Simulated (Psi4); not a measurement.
# HNC (SMILES [C-]#[NH+]), step by step

Wanted: a structure relaxation (singlet HNC, PBEh-3c/def2-mSVP), then the energy (doublet CHN+, UPBEh-3c/def2-mSVP), then a geometry optimisation (doublet CHN+, UPBEh-3c/def2-mSVP), then the energy (singlet HNC, PBEh-3c/def2-mSVP) of CHN. 

The calculation is run with Psi4 1.11.

**The experiment to reproduce.**

From NIST CCCBDB, for the gas: dipole moment 3.05 D.

How close the calculation comes is told below.

## 1. The system as given

HNC has 3 atoms, charge 0, and is taken as a singlet. As SMILES, `[C-]#[NH+]`. All atoms were displaced at random from a relaxed shape. The run starts from this shape.

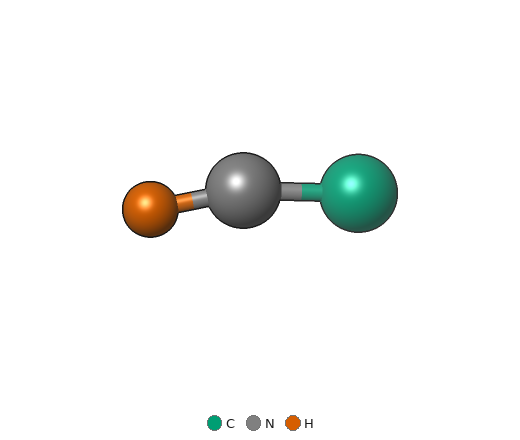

Viewed from a chosen angle; carbon teal, nitrogen grey, hydrogen orange.

## 2. A geometry optimisation at PBEh-3c/def2-mSVP (density fitting) (run 1)

Contents of calc.inp:

```
memory 1600 mb

molecule {
  0 1
  C     -0.636377     0.955460    -0.304201
  N      0.049252    -0.009325     0.045523
  H      0.566645    -0.864352     0.091925
}

set {
  reference rks
}

energy_value, wavefunction = optimize("pbeh-3c", return_wfn=True)
```

The run is started by

```console
$ psi4 calc.inp calc.out -n 1
```

calc.out:

```text
[...]
  Running in cs symmetry.
[...]
  Nuclear repulsion =   23.142809119714070
[...]
  Multiplicity = 1
[...]
  Nalpha       = 7
  Nbeta        = 7
[...]
    Number of basis functions: 32
[...]
   @DF-RKS iter   1:   -93.12424605129148   -6.15466e-01   1.32336e-02 DIIS/ADIIS
[...]
   @DF-RKS iter  10:   -93.18415954490020   -2.98428e-13   3.49196e-09 DIIS
[...]
  @DF-RKS Final Energy:   -93.18415954490020
   => Energetics <=
    Nuclear Repulsion Energy =             24.2674341525928625
    One-Electron Energy =                -173.3205243439831236
    Two-Electron Energy =                  63.1991885226815597
    DFT Exchange-Correlation Energy =      -7.3311175208818415
    Empirical Dispersion Energy =           0.0008596446903401
    VV10 Nonlocal Energy =                  0.0000000000000000
    Total Energy =                        -93.1841595449001971
[...]
  -Total Gradient:
     Atom            X                  Y                   Z
    ------   -----------------  -----------------  -----------------
       1       -0.000000017462     0.000000000000     0.000010503784
       2        0.000000038991     0.000000000000     0.000000220218
       3       -0.000000021550     0.000000000000    -0.000008937451
[...]
    Final optimized geometry and variables:
    Molecular point group: cs
    Full point group: C_inf_v
    Geometry (in Angstrom), charge = 0, multiplicity = 1:
    C            0.000000052309     0.000000000000    -0.684652553228
    N            0.000000052309     0.000000000000     0.480519693836
    H           -0.000001349622     0.000000000000     1.475531722080
    Psi4 run time: 0:00:07.07
[...]
```

The script printed:

```text
Optimizer: Optimization complete!
```

Wall time 7.8 s (1 thread of AMD EPYC 9R45 (Zen 5), shared host); peak memory 0.29 GiB.

Steps, from the record of the run:

```csv
step,energy from the first frame kept (eV),largest force (eV/Å)
0,0.0000,6.5931
1,-0.2403,0.9746
2,-0.2495,0.3104
3,-0.2596,0.1994
4,-0.2637,0.0982
5,-0.2638,0.0179
6,-0.2638,0.0005
```

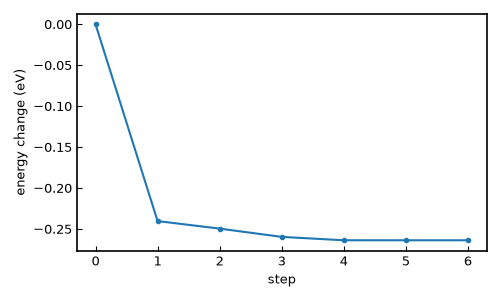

Energy along the run.

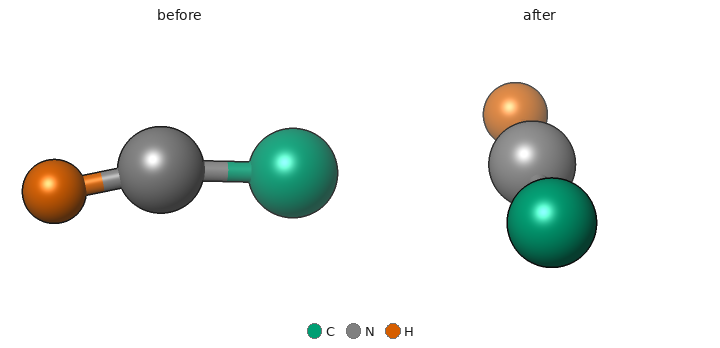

Before and after, at one scale.

After the run. Bond lengths: C1–N2 1.165 Å, N2–H3 0.995 Å. Angles: C1–N2–H3 180.0°.

## 3. The doublet cation: a single-point energy at UPBEh-3c/def2-mSVP (density fitting) (run 2)

Contents of chn.py:

```python
import psi4

psi4.set_memory('1600 MB')
psi4.set_num_threads(1)
psi4.core.set_output_file('psi4.out', False)

m = psi4.geometry("""
1 2
C      0.330333     0.719594    -0.302046
N     -0.633553     0.154239     0.027993
H     -1.456674    -0.328550     0.309834
""")

psi4.set_options(dict(reference='uks'))

result = psi4.energy('pbeh-3c', molecule=m)
print(f'pbeh-3c energy: {result:.10f} Eh')
```

The run is started by

```console
$ python chn.py
```

psi4.out:

```text
[...]
  Running in c1 symmetry.
[...]
  Nuclear repulsion =   24.267423085790682
[...]
  Multiplicity = 2
[...]
  Nalpha       = 7
  Nbeta        = 6
[...]
    Number of basis functions: 32
[...]
   @DF-UKS iter   1:   -92.67302667250648   -6.05564e-02   1.17528e-02 DIIS/ADIIS
[...]
   @DF-UKS iter   9:   -92.73870190185669   -7.69953e-09   5.12557e-07 DIIS
[...]
   @S^2 Observed:                8.086348433E-01
[...]
  @DF-UKS Final Energy:   -92.73870190185669
   => Energetics <=
    Nuclear Repulsion Energy =             24.2674230857906821
    One-Electron Energy =                -168.0060765718714038
    Two-Electron Energy =                  58.1106767518949283
    DFT Exchange-Correlation Energy =      -7.1115848116667415
    Empirical Dispersion Energy =           0.0008596439958473
    VV10 Nonlocal Energy =                  0.0000000000000000
    Total Energy =                        -92.7387019018566860
  UHF NO Occupations:
  HONO-2 :    5  A 1.9853471
  HONO-1 :    6  A 1.9853471
[...]
 Multipole Moments:
 ------------------------------------------------------------------------------------
     Multipole            Electronic (a.u.)      Nuclear  (a.u.)        Total (a.u.)
 ------------------------------------------------------------------------------------
 L = 1.  Multiply by 2.5417464519 to convert [e a0] to [Debye]
 Dipole X            :         -0.0000005            0.0000016            0.0000012
 Dipole Y            :         -0.0000002            0.0000008            0.0000006
 Dipole Z            :          1.2151797           -1.3818701           -0.1666904
 Magnitude           :                                                    0.1666904
[...]
```

On the terminal:

```text
pbeh-3c energy: -92.7387019019 Eh
```

It took 2.9 s on 1 thread of AMD EPYC 9R45 (Zen 5), shared host; peak memory 0.26 GiB.

## 4. The doublet cation: a geometry optimisation at UPBEh-3c/def2-mSVP (density fitting) (run 3)

Contents of chn.xyz:

```xyz
3
CHN
C      0.330333     0.719594    -0.302046
N     -0.633553     0.154239     0.027993
H     -1.456674    -0.328550     0.309834
```

Contents of job.py:

```python
import psi4

psi4.set_memory(1600000000)
psi4.set_num_threads(1)
psi4.core.set_output_file('output.dat', False)

with open('chn.xyz') as f:
    atoms = ''.join(f.readlines()[2:])
mol = psi4.geometry('1 2\n' + atoms + 'symmetry c1')

psi4.set_options(dict(reference='uks'))

E = psi4.optimize('PBEH-3C', molecule=mol)
print('E =', round(E, 9))
print(mol.to_string(dtype='xyz', units='Angstrom'))
```

The run is started by

```console
$ python job.py
```

output.dat:

```text
[...]
  Running in c1 symmetry.
[...]
  Nuclear repulsion =   24.267423085790682
[...]
  Multiplicity = 2
[...]
  Nalpha       = 7
  Nbeta        = 6
[...]
    Number of basis functions: 32
[...]
   @DF-UKS iter   1:   -92.67302667250648   -6.05564e-02   1.17528e-02 ADIIS/DIIS
[...]
   @DF-UKS iter   7:   -92.74217038033723   -2.58353e-11   9.16002e-09 DIIS
[...]
   @S^2 Observed:                7.936668705E-01
[...]
  @DF-UKS Final Energy:   -92.74217038033723
   => Energetics <=
    Nuclear Repulsion Energy =             24.7649591717955246
    One-Electron Energy =                -168.9900197965067150
    Two-Electron Energy =                  58.6099587352709150
    DFT Exchange-Correlation Energy =      -7.1279589062796411
    Empirical Dispersion Energy =           0.0008904153826927
    VV10 Nonlocal Energy =                  0.0000000000000000
    Total Energy =                        -92.7421703803372424
  UHF NO Occupations:
  HONO-2 :    5  A 1.9891149
  HONO-1 :    6  A 1.9891149
[...]
  -Total Gradient:
     Atom            X                  Y                   Z
    ------   -----------------  -----------------  -----------------
       1        0.000000017452    -0.000000000328    -0.000124814704
       2       -0.000000036871     0.000000000661     0.000135179442
       3        0.000000019424    -0.000000000333    -0.000010639686
[...]
    Final optimized geometry and variables:
    Molecular point group: c1
    Full point group: C_inf_v
    Geometry (in Angstrom), charge = 1, multiplicity = 2:
    C           -0.000000029704     0.000000000529     0.666530944330
    N           -0.000000029704     0.000000000529    -0.464445059997
    H            0.000000766393    -0.000000013644    -1.483107422452
[...]
```

On the terminal:

```text
Some dependencies such as QCElemental have not yet finished migration to pydantic v2. If issues are encountered please downgrade pydantic or upgrade QCElemental as appropriate
Optimizer: Optimization complete!
E = -92.74217038
3
1 2 CHN
C                    -0.000000029704     0.000000000000     0.666530944330
N                    -0.000000029704     0.000000000000    -0.464445059997
H                     0.000000766393    -0.000000013644    -1.483107422452
```

Run time: 6.6 s. Hardware: 1 thread of AMD EPYC 9R45 (Zen 5), shared host; peak memory 0.29 GiB.

Step by step:

```csv
step,energy from the first frame kept (eV),largest force (eV/Å)
0,0.0000,5.7486
1,-0.0936,0.5478
2,-0.0944,0.0540
3,-0.0944,0.0069
```

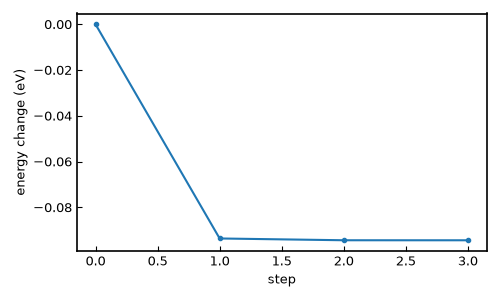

Energy along the run.

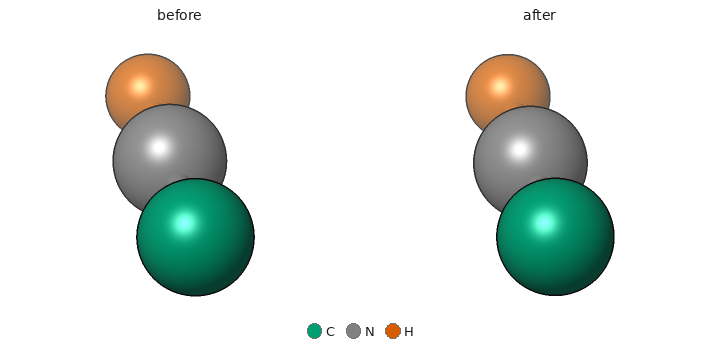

Before and after, at one scale.

After the run. Bond lengths: C1–N2 1.131 Å, N2–H3 1.019 Å. Angles: C1–N2–H3 180.0°.

## 5. A single-point energy at PBEh-3c/def2-mSVP (density fitting) (run 4)

Contents of calc.inp:

```
memory 1600 mb

molecule {
  0 1
  C      0.315342     0.710801    -0.296913
  N     -0.620255     0.162039     0.023440
  H     -1.462941    -0.332227     0.311980
  symmetry c1
}


energy('pbeh-3c')
```

The run is started by

```console
$ psi4 calc.inp calc.out -n 1
```

calc.out:

```text
[...]
  Running in c1 symmetry.
[...]
  Nuclear repulsion =   24.764950900327438
[...]
  Multiplicity = 1
[...]
  Nalpha       = 7
  Nbeta        = 7
[...]
    Number of basis functions: 32
[...]
   @DF-RKS iter   1:   -93.11422087647404   -4.61313e-01   1.15795e-02 DIIS/ADIIS
[...]
   @DF-RKS iter   7:   -93.18078765416433   -1.90902e-09   1.73981e-07 DIIS
[...]
    Orbital Energies [Eh]
    ---------------------
    Doubly Occupied:
       1A    -14.677244     2A    -10.485025     3A     -1.060931
       4A     -0.734855     5A     -0.439650     6A     -0.439650
       7A     -0.363027
[...]
  @DF-RKS Final Energy:   -93.18078765416433
   => Energetics <=
    Nuclear Repulsion Energy =             24.7649509003274382
    One-Electron Energy =                -174.3018615121884523
    Two-Electron Energy =                  63.7019299157293091
    DFT Exchange-Correlation Energy =      -7.3466973733294667
    Empirical Dispersion Energy =           0.0008904152968223
    VV10 Nonlocal Energy =                  0.0000000000000000
    Total Energy =                        -93.1807876541643338
[...]
 Multipole Moments:
 ------------------------------------------------------------------------------------
     Multipole            Electronic (a.u.)      Nuclear  (a.u.)        Total (a.u.)
 ------------------------------------------------------------------------------------
 L = 1.  Multiply by 2.5417464519 to convert [e a0] to [Debye]
 Dipole X            :         -0.0000000            0.0000002            0.0000002
 Dipole Y            :         -0.0000000            0.0000002            0.0000002
 Dipole Z            :          0.1233468           -1.3890195           -1.2656727
 Magnitude           :                                                    1.2656727
[...]
```

It took 2.6 s on 1 thread of AMD EPYC 9R45 (Zen 5), shared host; peak memory 0.26 GiB.

## 6. Summary of results

| quantity | value |
| --- | --- |
| run 1, PBEh-3c/def2-mSVP: total energy at the end | -93.18416 Eh |
| run 1, PBEh-3c/def2-mSVP: dipole moment | 3.04 D |
| run 1, PBEh-3c/def2-mSVP: HOMO energy | -10.09 eV |
| run 1, PBEh-3c/def2-mSVP: LUMO energy | 1.67 eV |
| run 1, PBEh-3c/def2-mSVP: HOMO–LUMO gap | 11.76 eV |
| doublet cation, run 2: total energy | -92.73870 Eh |
| doublet cation, run 2: HOMO energy (highest over α and β) | -21.29 eV |
| doublet cation, run 2: LUMO energy (lowest over α and β) | -13.79 eV |
| doublet cation, run 2: ⟨S²⟩ | 0.809 |
| doublet cation, run 3: total energy at the end | -92.74217 Eh |
| doublet cation, run 3: HOMO energy (highest over α and β) | -21.50 eV |
| doublet cation, run 3: LUMO energy (lowest over α and β) | -13.65 eV |
| doublet cation, run 3: ⟨S²⟩ | 0.794 |
| run 4, PBEh-3c/def2-mSVP: total energy | -93.18079 Eh |
| run 4, PBEh-3c/def2-mSVP: dipole moment | 3.22 D |
| run 4, PBEh-3c/def2-mSVP: HOMO energy | -9.88 eV |
| run 4, PBEh-3c/def2-mSVP: LUMO energy | 2.06 eV |
| run 4, PBEh-3c/def2-mSVP: HOMO–LUMO gap | 11.94 eV |
| adiabatic ionisation energy (to the doublet cation, no zero-point term) | 12.027 eV |

The adiabatic ionisation energy (to the doublet cation, no zero-point term) is 12.03 eV (1160 kJ/mol). The optimisation (run 1, PBEh-3c/def2-mSVP) took 7 steps and changed the energy by -0.264 eV. At PBEh-3c/def2-mSVP: The measured dipole moment is 3.05 D (NIST CCCBDB); the computed value is within 0.01 D. The optimisation (doublet cation, run 3) took 4 steps and changed the energy by -0.094 eV.
